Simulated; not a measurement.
**TiO: density, localisation and related maps**

```yaml
crystal:
  lattice:
    - [2.78872, 0.00000, 0.00000]
    - [-1.39436, 2.41510, 0.00000]
    - [0.00000, 0.00000, 2.79427]
  atoms:
    - { symbol: Ti, position: [0.66667, 0.33333, 0.00000] }
    - { symbol: O, position: [0.00000, 0.00000, 0.50000] }
```

Space group P-6m2; computed without spin polarisation.

These are results of an electronic-structure code, DFT PBEsol, scalar-relativistic, plane waves, PAW, not measurements.

Core electrons are frozen (PAW), and the valence fields are smoothed inside the atomic spheres.

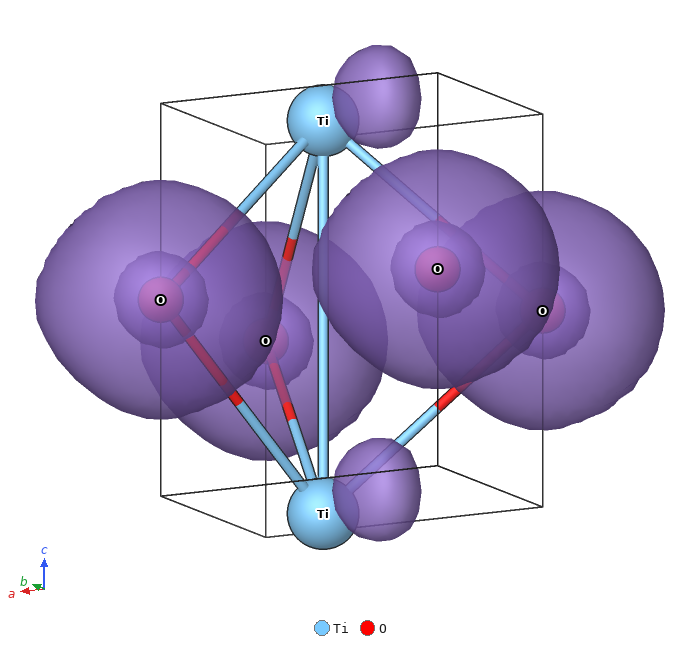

Figure 1. Isosurface of the ELF at 0.65 (purple), seen at an oblique angle. Core shells and regions of very low density are left out. Sticks mark near contacts.

Identify the bonds, lone pairs and shells in this picture.

Answer. The ELF exceeds this value in one region wrapped around O (its valence shell) and one pocket between the atoms, centred on no nucleus (multi-centre or interstitial), counted in one cell of 2 atoms. Any copies at cell faces, edges or corners count once.


Ti–O (2.13 Å): the ELF peaks at about 0.80 in the valence shell of O, 0.6 Å from its nucleus, and is about 0.10 at the midpoint: no shared electron pair shows on this line. Ti–Ti (2.79 Å): the ELF is about 0.25 at the midpoint (no shared electron pair shows on this line).

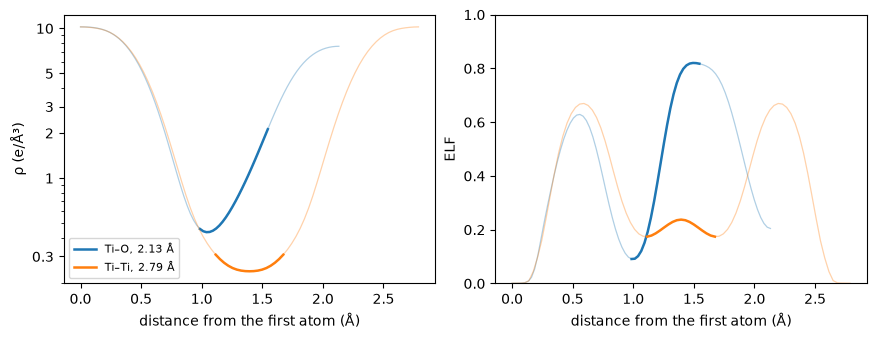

Figure 2. Valence pseudo-density and ELF along straight lines between neighbouring atoms. Thin, pale parts lie inside the atomic spheres.

Compare the contacts.

Answer. Ti–O (2.13 Å): ρ at the midpoint is about 0.44 e/Å³; the ELF peaks at about 0.80 in the valence shell of O, 0.6 Å from its nucleus, and is about 0.10 at the midpoint: no localised pair shows between them.
Ti–Ti (2.79 Å): ρ at the midpoint is about 0.24 e/Å³; the ELF is about 0.25 at the midpoint (no localised pair shows between them).

Metal or insulator at this level of theory?

Answer. It is gapless in this calculation (a metal or semimetal); semilocal functionals without U, or without the true magnetic order, often close the gap of such compounds.

Cost: the PBEsol cell relaxation behind this (2 atoms in its input) took 39 s of wall time on one thread of Intel Xeon Platinum 8375C (Ice Lake), with a peak memory of 0.42 GiB. Launch command: `dft run input.yaml --threads 1 --pin off --max-ram 2560MiB --backend cpu --events-out ev --progress --plain --runs-dir out`. The host was shared with other jobs. The program was a development build.
